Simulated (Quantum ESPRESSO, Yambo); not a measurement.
A series of runs on Diamond (Fd-3m, 2 atoms a cell).

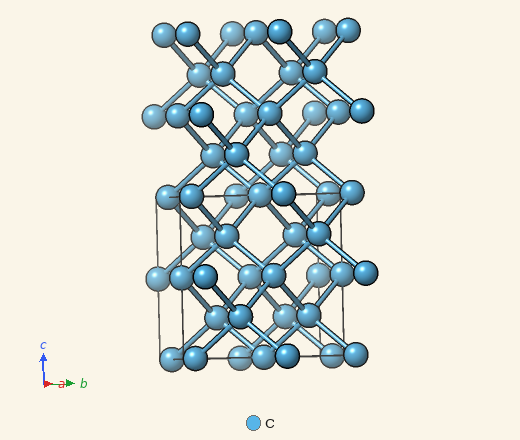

The structure (carbon blue). 2×1×2 conventional cells are drawn. Some periodic images of atoms are drawn too.

```xyz
2
Lattice="0.0000 1.7834 1.7834 1.7834 0.0000 1.7834 1.7834 1.7834 0.0000" Properties=species:S:1:pos:R:3 pbc="T T T"
C     0.0000    0.0000    0.0000
C     0.8917    0.8917    0.8917
```

The cell and positions come from the Crystallography Open Database and are kept as given unless a step says otherwise.

G0W0 on PBE (6×6×6 mesh, Godby-Needs plasmon pole) with the bands raised and the other setting held. Program: Yambo 5.3.0.

```
                             run  1000 / bands  G0W0 gap (eV)
137 bands, screening to 210.9 eV         7.299          5.513
 99 bands, screening to 210.9 eV          10.1          5.508
 37 bands, screening to 210.9 eV         27.03          5.478
 20 bands, screening to 210.9 eV            50          5.483
 12 bands, screening to 210.9 eV         83.33          5.543
```

Fit the values against 1000 / bands by a straight line and predict the withheld run, 66 bands, screening to 210.9 eV (1000 / bands = 15.15). How good is the prediction?

Least squares: the means are x = 35.55 and y = 5.505 eV; Σ(x − x̄)(y − ȳ) = 1.428 and Σ(x − x̄)² = 4010, so the slope is 0.0003562.

G0W0: 5.492 +0.00036 x eV, with an r.m.s. residual of 0.021 eV. It predicts 5.498 eV; the run gave 5.498 eV, a miss of +0.000 eV, 0 % of the range of the series. The miss is well under the scatter of the fit, which is partly luck.

With all rows in place the slope between neighbours lies between -0.001959 and +0.001815, so the series is no line and its intercept is not to be trusted.

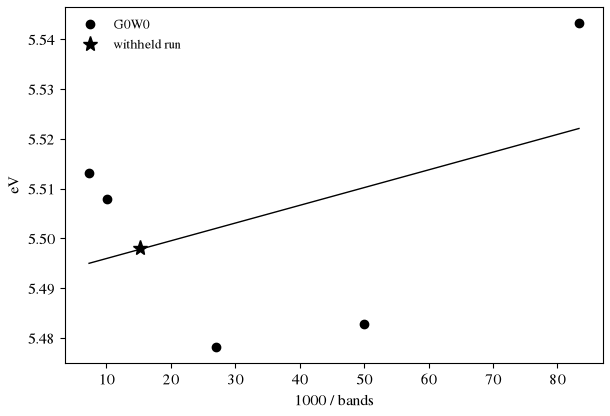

The fit and the withheld run.

Bands and cutoff are coupled, so one setting never gives the basis limit.

Limits: not at the basis limit; coarse k mesh.

Measured cost of this study's runs, whether or not they are used above (PBE, C, 2 atoms, cutoff 74 Ry), all on 4 MPI ranks of Arm Neoverse V1, shared host:

| program | run | k-mesh | bands | wall time |
| --- | --- | --- | --- | --- |
| Quantum ESPRESSO's pw.x | SCF | 10×10×10 | – | 2.1 s |
| Quantum ESPRESSO's pw.x | states at fixed density | 6×6×6 | 137 | 5.1 s |

Each time is that of one step. Some steps read the files of earlier runs, which need not all be listed here.

[Paths, hosts, dates, memory and timing lines, banners, echoed tables and standing remarks are left out of the program output.]

[Logs are printed without paths, hosts, clocks, repeated set-up lines and the standing remarks that a program may print on its own settings, such as how far it seeks lower states.]

[Runs of the session that timed out or met a known fault of the program may be left out.]

[Hosts, paths, dates, database ids (printed as entryN), source tags and the programs' standing remarks are cut or masked in the printed files.]

[This study's Quantum ESPRESSO runs used version 7.5.]
